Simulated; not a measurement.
**Geometry relaxation of Sn (part 1 of 2)**

- system: Sn (4 atoms in the cell)
- method: DFT r2SCAN, scalar-relativistic, plane waves, PAW, no spin polarisation

The structure was made by swapping elements on the sites of another compound; it need not be a known phase. It belongs to a series of runs on one base structure; here: C -> Sn on all its sites, cell and atoms relaxed.

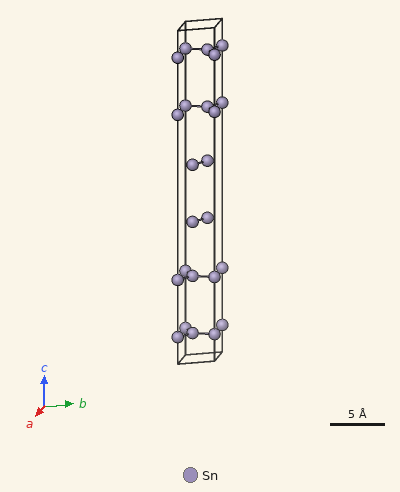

Fig. 1: The structure as given in the input (ball-and-stick view of the cell 3 times as large as that of the calculation, set on its symmetry axes, seen slightly off an axis). An atom can appear more than once, as a periodic image. Near neighbours in the periodic cell (some may lie outside the picture): Sn has 3 Sn at 2.09 Å.

**Input file**
```yaml
crystal:
  lattice:
    - [1.809541048, 1.0447390112, 10.6775679812]
    - [-1.809541048, 1.0447390112, 10.6775679812]
    - [0.0, -2.0894780224, 10.6775679812]
  atoms:
    - { symbol: Sn, position: [0.9189791265, 0.9189791265, 0.9189791265] }
    - { symbol: Sn, position: [0.2523091569, 0.2523091569, 0.2523091569] }
    - { symbol: Sn, position: [0.7476908431, 0.7476908431, 0.7476908431] }
    - { symbol: Sn, position: [0.0810208735, 0.0810208735, 0.0810208735] }
basis:
  ecutwfc: 500
kpoints:
  mp_grid: { grid: [6, 6, 6] }
hamiltonian:
  xc: r2scan
scf:
  occupations: { method: gaussian, width: 0.1 }
output:
  forces: true
  stress: true
  eigenvalues: true
relax:
  adjacent_minimum: "off"
  f_tol: 0.05
  max_steps: 60
  cell: { stress_tol: 0.5 }
```

Hardware: 1 thread of AMD EPYC (Zen 3), 192 GiB of memory available, shared host.

Run as:
```bash
dft run input.yaml --threads 1 --pin off --max-ram 2560MiB --backend cpu --events-out ev --progress --plain --runs-dir out
```

**What the program printed**
```
basis.fft_grid_basis auto: the FFT boxes are laid along the combinations [[1, 0, -1], [0, 1, -1], [0, 0, 1]] of the cell's own vectors, 3.619, 3.619 and 10.880 Å long. The dense box has 27×27×80 points. Along the cell's own vectors, as sized, it would have 80×80×80, 8.78 times as many. Of the 12 symmetry operations that the crystal satisfies within crystal.symmetry.tolerance (time reversal apart; of a slab, those that keep its plane) the dense box along the cell's own vectors carries 12, and the one as laid loses 8 of those. basis.fft_grid_basis: typed keeps the cell's own vectors: state it where this run's energies or levels are differenced outside the engine with another run's, or held beside a run that keeps those vectors.
Engine: dft, x86_64-unknown-linux-gnu
Pseudopotentials: kind: paw
Pseudopotential: Sn, paw, valence charge 14, recommended cutoff 500 eV (meta_gga), Sn.paw
Functional definition: r2SCAN
  parameter k0 = 0.174
  parameter k1 = 0.065
  parameter a1 = 4.9479
  exchange = r2scan_x(k0 = k0, k1 = k1, a1 = a1)
  correlation = r2scan_c
Crystal: 4 atoms, lattice volume = 121.116 Å³
Basis set: ecut = 500 eV, 3105 PW (Γ), FFT grids on a1−a3, a2−a3, a3, exchange–correlation on 108×108×320 points (64 copies of the dense FFT grid, shifted against one another)
Bands: 34, of which v1, the nominal top of the filled ones, is band 28 counted from 1 (27 counted from 0)
Symmetry: 12 space group operations
Space group: R-3m (ITA 166), of the structure as read, at distance tolerance 4.9e-5 Å
k-points: 32 of 216
Non-local potential: Sn, projectors of the file, l = 0: 2, l = 1: 2, l = 2: 2, l = 3: 2
PAW form: soft (Blöchl's): semilocal exchange-correlation on the pseudo side does not see the compensation charge
PAW frozen core: Sn, regenerated for the run's functional (the file was generated under x = pbe(κ = 0.804, μ = 0.2195149727645171), c = pbe(β = 0.06672455060314922))
PAW one-centre angular grid: Sn, 590 points (default); XC on 249 of its mesh's 2787 points in the sphere
Initial density: superposition of atomic densities (neutral atoms: chi_scale 0, normalization atom), corrected by the library's trained network
Initial wavefunctions: pseudopotential atomic-orbital guess
Functional: x = r2scan, c = r2scan; τ floored in thin density (d = 2e-4 eV/Å³)
SCF iter   1: F=—  HF=-24129.897841 eV  |F-HF|=—  |Δ(HF+E_count)|=         —  Δρ=3.43e-3  dr2=8.59e-3  dr2_τ=1.69e-1  ethr=1.77e-3  ⟨swp⟩=9.0  Hψ=6029  notcnv=0  defer=1
preconditioner: auto → Resta (q_TF=auto, 2.399 Å⁻¹)  ε∞=2.2  [insulator: Δε(μ)=0.374 eV  Ē_g=23.156 eV  σ=0.100 eV  W_gap=0.99  n_scr=32 (ndim 8)  ℏωp=25.2 eV  f_vac=0.291  D(μ)=0.02/eV (n_scr^D=0)  ε∞_Penn≈2.2]
SCF iter   2: F=—  HF=-24130.057969 eV  |F-HF|=—  |Δ(HF+E_count)|=   1.60e-1  Δρ=2.21e-3  dr2=4.12e-3  dr2_τ=8.39e-5  ethr=1.53e-5  ⟨swp⟩=2.9  Hψ=2437  notcnv=0  defer=61
SCF iter   3: F=—  HF=-24130.063002 eV  |F-HF|=—  |Δ(HF+E_count)|=   5.03e-3  Δρ=5.44e-4  dr2=1.22e-3  dr2_τ=2.35e-5  ethr=7.35e-6  ⟨swp⟩=2.9  Hψ=2268  notcnv=0  defer=61
SCF iter   4: F=—  HF=-24130.062725 eV  |F-HF|=—  |Δ(HF+E_count)|=   2.77e-4  Δρ=2.34e-4  dr2=1.09e-4  dr2_τ=3.12e-6  ethr=2.18e-6  ⟨swp⟩=3.0  Hψ=1956  notcnv=0  defer=61
SCF iter   5: F=—  HF=-24130.062715 eV  |F-HF|=—  |Δ(HF+E_count)|=   1.00e-5  Δρ=1.15e-4  dr2=2.32e-5  dr2_τ=3.39e-7  ethr=1.94e-7  ⟨swp⟩=3.0  Hψ=2030  notcnv=0  defer=61
SCF iter   6: F=—  HF=-24130.062716 eV  |F-HF|=—  |Δ(HF+E_count)|=   1.54e-6  Δρ=4.27e-5  dr2=2.65e-6  dr2_τ=1.49e-7  ethr=4.13e-8  ⟨swp⟩=3.0  Hψ=2150  notcnv=0  defer=61
SCF iter   7: F=—  HF=-24130.062718 eV  |F-HF|=—  |Δ(HF+E_count)|=   1.82e-6  Δρ=1.54e-5  dr2=3.97e-7  dr2_τ=7.86e-9  ethr=4.73e-9  ⟨swp⟩=2.0  Hψ=1273  notcnv=0  defer=61
SCF iter   8: F=-24130.062718 eV  HF=-24130.062718 eV  |F-HF|=1.83e-9  |Δ(HF+E_count)|=   1.42e-7  Δρ=2.89e-6  dr2=1.35e-8  dr2_τ=2.20e-10  ethr=1.79e-10  ⟨swp⟩=12.1  Hψ=5509  notcnv=0
SCF 1 converged in 8 iterations: F = -24130.062718 eV  dr2 = 1.35e-8
  greatest PAW one-centre occupation: 0.993 electrons in one spin orbital (limit 2), on the Sn atom at site 3 (counted from 0), in its partial waves of l = 2
relax step   1: F+E_penalty+E_count = -24130.06271834 eV  Δ(F+E_penalty+E_count) = +0.000e0 eV  max|allowed force component| = 1.277e-2 eV/Å  Δτ_max = 0.0000 Å  P = +98.047 GPa  Ω = 121.116 Å³  (8 SCF iters, dr2 threshold 1.00e-7 eV, accepted)
Crystal: 4 atoms, lattice volume = 133.185 Å³
Basis set: ecut = 500 eV, 3315 PW (Γ), FFT grids on a1−a3, a2−a3, a3, exchange–correlation on 108×108×320 points (64 copies of the dense FFT grid, shifted against one another)
Initial density: handed on by an earlier stage of this run
Initial wavefunctions: those handed on with the density
iter 1 solved again at ethr=1.31e-4 eV; its pass at ethr=3.10e-3 eV (dr2=7.32e-2 eV) is discarded
SCF iter   1: F=—  HF=-24138.638596 eV  |F-HF|=—  |Δ(HF+E_count)|=         —  Δρ=5.67e-3  dr2=7.33e-2  dr2_τ=2.11e-1  ethr=1.31e-4  ⟨swp⟩=1.0  Hψ=7267  notcnv=0
preconditioner: auto → LDOS  [metal: Δε(μ)=0.076 eV  Ē_g=22.320 eV  σ=0.100 eV  W_gap=0.40  n_scr=38 (ndim 8)  ℏωp=24.1 eV  f_vac=0.301  D(μ)=1.42/eV (n_scr^D=4)  β→1.0]
SCF iter   2: F=—  HF=-24138.945425 eV  |F-HF|=—  |Δ(HF+E_count)|=   3.07e-1  Δρ=2.06e-3  dr2=6.70e-3  dr2_τ=1.43e-4  ethr=1.31e-4  ⟨swp⟩=3.0  Hψ=2431  notcnv=0  defer=2
SCF iter   3: F=—  HF=-24138.944636 eV  |F-HF|=—  |Δ(HF+E_count)|=   7.89e-4  Δρ=3.07e-4  dr2=1.05e-4  dr2_τ=3.59e-6  ethr=1.20e-5  ⟨swp⟩=3.0  Hψ=2112  notcnv=0  defer=2
SCF iter   4: F=—  HF=-24138.944739 eV  |F-HF|=—  |Δ(HF+E_count)|=   1.03e-4  Δρ=1.85e-4  dr2=6.78e-5  dr2_τ=8.74e-7  ethr=1.87e-7  ⟨swp⟩=2.0  Hψ=1961  notcnv=0  defer=2
SCF iter   5: F=—  HF=-24138.944718 eV  |F-HF|=—  |Δ(HF+E_count)|=   2.06e-5  Δρ=3.30e-5  dr2=3.10e-6  dr2_τ=7.71e-8  ethr=1.21e-7  ⟨swp⟩=2.0  Hψ=1961  notcnv=0  defer=2
SCF iter   6: F=—  HF=-24138.944719 eV  |F-HF|=—  |Δ(HF+E_count)|=   9.17e-7  Δρ=1.46e-5  dr2=6.76e-7  dr2_τ=1.59e-8  ethr=7.14e-10  ⟨swp⟩=10.5  Hψ=5741  notcnv=0
SCF iter   7: F=-24138.944719 eV  HF=-24138.944719 eV  |F-HF|=1.47e-8  |Δ(HF+E_count)|=   2.92e-8  Δρ=4.12e-6  dr2=4.82e-8  dr2_τ=3.46e-10  ethr=7.14e-10  ⟨swp⟩=5.5  Hψ=4269  notcnv=0
SCF 2 converged in 7 iterations: F = -24138.944719 eV  dr2 = 4.82e-8
  greatest PAW one-centre occupation: 0.991 electrons in one spin orbital (limit 2), on the Sn atom at site 3 (counted from 0), in its partial waves of l = 2
relax step   2: F+E_penalty+E_count = -24138.94471917 eV  Δ(F+E_penalty+E_count) = -8.882e0 eV  max|allowed force component| = 2.060e-2 eV/Å  Δτ_max = 0.0002 Å  P = +61.667 GPa  Ω = 133.185 Å³  energy of the carried Pulay correction = -1.957e-3 eV  (7 SCF iters, dr2 threshold 4.00e-7 eV, accepted)
[... from here on the SCF iterations and repeated set-up lines of each step are left out, up to the last step ...]
SCF 3 converged in 6 iterations: F = -24144.788684 eV  dr2 = 1.48e-7
relax step   3: F+E_penalty+E_count = -24144.78868407 eV  Δ(F+E_penalty+E_count) = -5.844e0 eV  max|allowed force component| = 2.076e-2 eV/Å  Δτ_max = 0.0009 Å  P = +37.895 GPa  Ω = 145.734 Å³  energy of the carried Pulay correction = -3.830e-3 eV  (6 SCF iters, dr2 threshold 4.00e-7 eV, accepted)
SCF 4 converged in 6 iterations: F = -24148.429843 eV  dr2 = 1.90e-7
relax step   4: F+E_penalty+E_count = -24148.42984296 eV  Δ(F+E_penalty+E_count) = -3.641e0 eV  max|allowed force component| = 3.049e-2 eV/Å  Δτ_max = 0.0011 Å  P = +21.706 GPa  Ω = 158.733 Å³  energy of the carried Pulay correction = -5.622e-3 eV  (6 SCF iters, dr2 threshold 4.00e-7 eV, accepted)
SCF 5 converged in 6 iterations: F = -24150.517558 eV  dr2 = 3.16e-7
relax step   5: F+E_penalty+E_count = -24150.51755802 eV  Δ(F+E_penalty+E_count) = -2.088e0 eV  max|allowed force component| = 5.020e-2 eV/Å  Δτ_max = 0.0038 Å  P = +11.100 GPa  Ω = 172.014 Å³  energy of the carried Pulay correction = -7.325e-3 eV  (6 SCF iters, dr2 threshold 4.00e-7 eV, accepted)
SCF 6 converged in 7 iterations: F = -24151.583853 eV  dr2 = 1.32e-7
relax step   6: F+E_penalty+E_count = -24151.58385294 eV  Δ(F+E_penalty+E_count) = -1.066e0 eV  max|allowed force component| = 1.298e-1 eV/Å  Δτ_max = 0.0194 Å  P = +5.033 GPa  Ω = 184.436 Å³  energy of the carried Pulay correction = -8.865e-3 eV  (7 SCF iters, dr2 threshold 4.00e-7 eV, accepted)
SCF 7 converged in 8 iterations: F = -24152.113369 eV  dr2 = 9.82e-8
relax step   7: F+E_penalty+E_count = -24152.11336949 eV  Δ(F+E_penalty+E_count) = -5.295e-1 eV  max|allowed force component| = 5.658e-1 eV/Å  Δτ_max = 0.1908 Å  P = +0.653 GPa  Ω = 193.507 Å³  energy of the carried Pulay correction = -1.004e-2 eV  (8 SCF iters, dr2 threshold 4.00e-7 eV, accepted)
SCF 8 converged in 8 iterations: F = -24152.472037 eV  dr2 = 9.73e-8
relax step   8: F+E_penalty+E_count = -24152.47203726 eV  Δ(F+E_penalty+E_count) = -3.587e-1 eV  max|allowed force component| = 5.507e-1 eV/Å  Δτ_max = 0.1951 Å  P = -1.048 GPa  Ω = 196.377 Å³  energy of the carried Pulay correction = -1.044e-2 eV  (8 SCF iters, dr2 threshold 4.00e-7 eV, accepted)
SCF 9 converged in 8 iterations: F = -24152.664050 eV  dr2 = 1.41e-7
relax step   9: F+E_penalty+E_count = -24152.66405024 eV  Δ(F+E_penalty+E_count) = -1.920e-1 eV  max|allowed force component| = 2.922e-1 eV/Å  Δτ_max = 0.1925 Å  P = -2.421 GPa  Ω = 195.072 Å³  energy of the carried Pulay correction = -1.039e-2 eV  (8 SCF iters, dr2 threshold 4.00e-7 eV, accepted)
SCF 10 converged in 8 iterations: F = -24152.933803 eV  dr2 = 6.82e-8
relax step  10: F+E_penalty+E_count = -24152.93380342 eV  Δ(F+E_penalty+E_count) = -2.698e-1 eV  max|allowed force component| = 3.313e-1 eV/Å  Δτ_max = 0.1955 Å  P = -1.245 GPa  Ω = 183.240 Å³  energy of the carried Pulay correction = -9.233e-3 eV  (8 SCF iters, dr2 threshold 4.00e-7 eV, accepted)
SCF 11 converged in 8 iterations: F = -24153.026196 eV  dr2 = 3.88e-7
relax step  11: F+E_penalty+E_count = -24153.02619582 eV  Δ(F+E_penalty+E_count) = -9.239e-2 eV  max|allowed force component| = 4.983e-1 eV/Å  Δτ_max = 0.1953 Å  P = -0.036 GPa  Ω = 173.001 Å³  energy of the carried Pulay correction = -8.256e-3 eV  (8 SCF iters, dr2 threshold 4.00e-7 eV, accepted)
SCF 12 converged in 7 iterations: F = -24153.082159 eV  dr2 = 1.87e-7
relax step  12: F+E_penalty+E_count = -24153.08215856 eV  Δ(F+E_penalty+E_count) = -5.596e-2 eV  max|allowed force component| = 1.788e-1 eV/Å  Δτ_max = 0.0998 Å  P = -0.021 GPa  Ω = 166.641 Å³  energy of the carried Pulay correction = -7.704e-3 eV  (7 SCF iters, dr2 threshold 4.00e-7 eV, accepted)
SCF 13 converged in 8 iterations: F = -24153.173719 eV  dr2 = 4.53e-8
relax step  13: F+E_penalty+E_count = -24153.17371889 eV  Δ(F+E_penalty+E_count) = -9.156e-2 eV  max|allowed force component| = 1.810e-1 eV/Å  Δτ_max = 0.1785 Å  P = -0.177 GPa  Ω = 157.326 Å³  energy of the carried Pulay correction = -6.853e-3 eV  (8 SCF iters, dr2 threshold 4.00e-7 eV, accepted)
SCF 14 converged in 7 iterations: F = -24153.300247 eV  dr2 = 3.79e-7
relax step  14: F+E_penalty+E_count = -24153.30024676 eV  Δ(F+E_penalty+E_count) = -1.265e-1 eV  max|allowed force component| = 3.236e-1 eV/Å  Δτ_max = 0.1774 Å  P = -0.021 GPa  Ω = 147.891 Å³  energy of the carried Pulay correction = -5.898e-3 eV  (7 SCF iters, dr2 threshold 4.00e-7 eV, accepted)
SCF 15 converged in 8 iterations: F = -24153.445620 eV  dr2 = 6.05e-8
relax step  15: F+E_penalty+E_count = -24153.44562042 eV  Δ(F+E_penalty+E_count) = -1.454e-1 eV  max|allowed force component| = 5.593e-1 eV/Å  Δτ_max = 0.1969 Å  P = +0.531 GPa  Ω = 139.092 Å³  energy of the carried Pulay correction = -4.942e-3 eV  (8 SCF iters, dr2 threshold 4.00e-7 eV, accepted)
SCF 16 converged in 8 iterations: F = -24153.577076 eV  dr2 = 1.68e-7
relax step  16: F+E_penalty+E_count = -24153.57707572 eV  Δ(F+E_penalty+E_count) = -1.315e-1 eV  max|allowed force component| = 1.693e-1 eV/Å  Δτ_max = 0.1900 Å  P = -0.225 GPa  Ω = 138.687 Å³  energy of the carried Pulay correction = -4.959e-3 eV  (8 SCF iters, dr2 threshold 4.00e-7 eV, accepted)
SCF 17 converged in 8 iterations: F = -24153.503887 eV  dr2 = 6.94e-8
relax step  17: F+E_penalty+E_count = -24153.50388711 eV  Δ(F+E_penalty+E_count) = +7.319e-2 eV  max|allowed force component| = 3.399e-1 eV/Å  Δτ_max = 0.1912 Å  P = +2.536 GPa  Ω = 131.495 Å³  energy of the carried Pulay correction = -4.096e-3 eV  (8 SCF iters, dr2 threshold 4.00e-7 eV, rejected (line search))
SCF 18 converged in 9 iterations: F = -24153.596922 eV  dr2 = 2.27e-10
relax step  18: F+E_penalty+E_count = -24153.59692214 eV  Δ(F+E_penalty+E_count) = -1.985e-2 eV  max|allowed force component| = 6.243e-2 eV/Å  Δτ_max = 0.0920 Å  P = -0.418 GPa  Ω = 139.195 Å³  energy of the carried Pulay correction = -5.044e-3 eV  (9 SCF iters, accepted)
SCF 19 converged in 7 iterations: F = -24153.597846 eV  dr2 = 2.20e-8
relax step  19: F+E_penalty+E_count = -24153.59784636 eV  Δ(F+E_penalty+E_count) = -9.242e-4 eV  max|allowed force component| = 4.866e-2 eV/Å  Δτ_max = 0.0284 Å  P = +0.283 GPa  Ω = 137.144 Å³  energy of the carried Pulay correction = -4.712e-3 eV  (7 SCF iters, dr2 threshold 2.44e-7 eV, accepted)
SCF 20 converged in 5 iterations: F = -24153.622785 eV  dr2 = 1.02e-9
relax step  20: F+E_penalty+E_count = -24153.62278491 eV  Δ(F+E_penalty+E_count) = -2.494e-2 eV  max|allowed force component| = 4.914e-2 eV/Å  Δτ_max = 0.0000 Å  P = +0.544 GPa  Ω = 137.144 Å³  stress off target by 8.58e-1 GPa  SCF on the basis re-selected at this cell (its energy is not comparable with the rows above)  (5 SCF iters)
SCF 21 converged in 6 iterations: F = -24153.633462 eV  dr2 = 2.32e-7
relax step  21: F+E_penalty+E_count = -24153.63346159 eV  Δ(F+E_penalty+E_count) = -1.068e-2 eV  max|allowed force component| = 3.400e-2 eV/Å  Δτ_max = 0.0276 Å  P = +0.176 GPa  Ω = 138.813 Å³  energy of the carried Pulay correction = -3.400e-5 eV  (6 SCF iters, dr2 threshold 4.00e-7 eV, accepted)
iter 1 solved again at ethr=1.48e-7 eV; its pass at ethr=3.10e-3 eV (dr2=8.28e-5 eV) is discarded
SCF iter   1: F=—  HF=-24153.633508 eV  |F-HF|=—  |Δ(HF+E_count)|=         —  Δρ=1.17e-5  dr2=2.36e-7  dr2_τ=3.94e-8  ethr=1.48e-7  ⟨swp⟩=3.4  Hψ=7747  notcnv=0
preconditioner: auto → LDOS  [metal: Δε(μ)=0.032 eV  Ē_g=19.967 eV  σ=0.100 eV  W_gap=0.18  n_scr=28 (ndim 8)  ℏωp=23.6 eV  f_vac=0.092  D(μ)=1.66/eV (n_scr^D=2)  β→1.0]
SCF iter   2: F=—  HF=-24153.633508 eV  |F-HF|=—  |Δ(HF+E_count)|=   3.64e-9  Δρ=7.97e-6  dr2=1.55e-7  dr2_τ=4.85e-9  ethr=4.21e-10  ⟨swp⟩=2.3  Hψ=2007  notcnv=0
SCF iter   3: F=-24153.633508 eV  HF=-24153.633508 eV  |F-HF|=1.38e-9  |Δ(HF+E_count)|=   4.91e-8  Δρ=1.34e-6  dr2=3.23e-9  dr2_τ=1.39e-10  ethr=7.14e-12  ⟨swp⟩=6.2  Hψ=6038  notcnv=0
SCF 22 converged in 3 iterations: F = -24153.633508 eV  dr2 = 3.23e-9
relax step  22: F+E_penalty+E_count = -24153.63350832 eV  Δ(F+E_penalty+E_count) = -4.673e-5 eV  max|allowed force component| = 3.406e-2 eV/Å  Δτ_max = 0.0000 Å  P = +0.176 GPa  Ω = 138.813 Å³  stress off target by 2.05e-1 GPa  SCF on the basis re-selected at this cell (its energy is not comparable with the rows above)  (3 SCF iters)
```

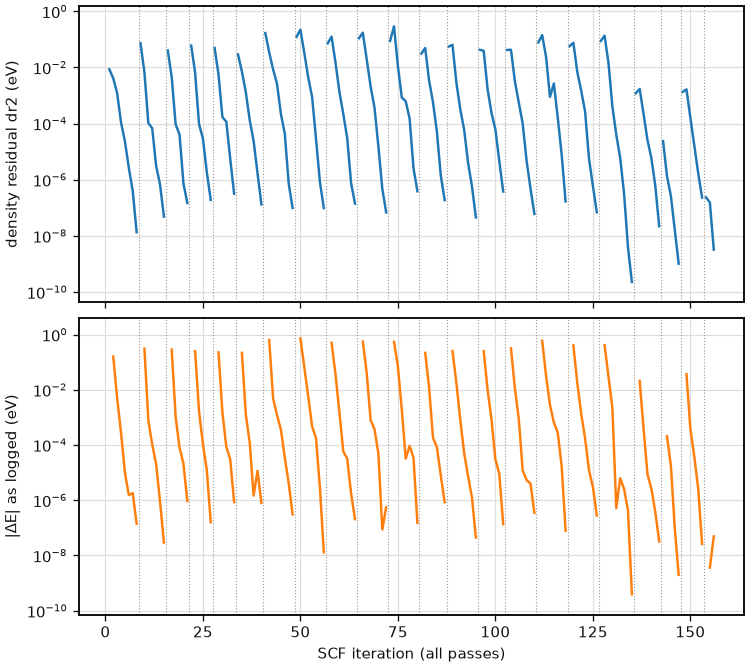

Fig. 2: Convergence of the self-consistent field: density residual dr2 and size of the energy change against the SCF iteration. The dotted lines part the SCF passes of the relaxation: geometry steps, rejected trials and re-solves on a re-selected basis. The 22 passes take 3 to 9 iterations each, 156 in all.

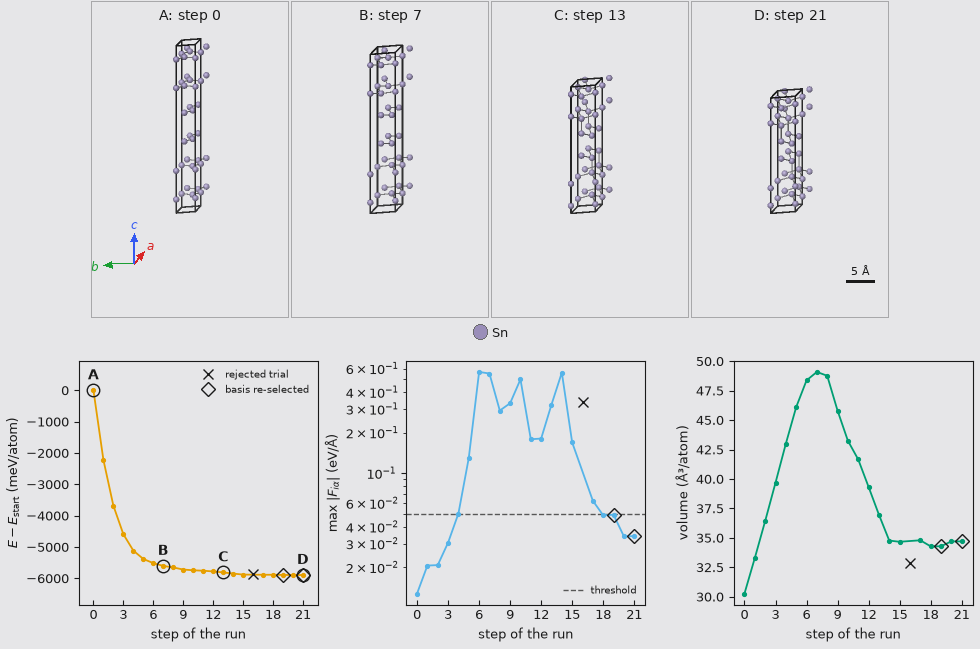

Fig. 3: Frames of the relaxation (ball-and-stick view of the cell 3 times as large as that of the calculation, set on its symmetry axes, repeated 2 × 1 × 1, seen at an oblique angle) above the curves, on which the letters mark them (the first geometry is step 0 here and step 1 in the log).

Time and hardware: the r2SCAN cell relaxation behind this (4 atoms in its input) needed 6.9 min of wall time on one thread of AMD EPYC 7R43 (Zen 3). The machine was shared, and the program was a development build.
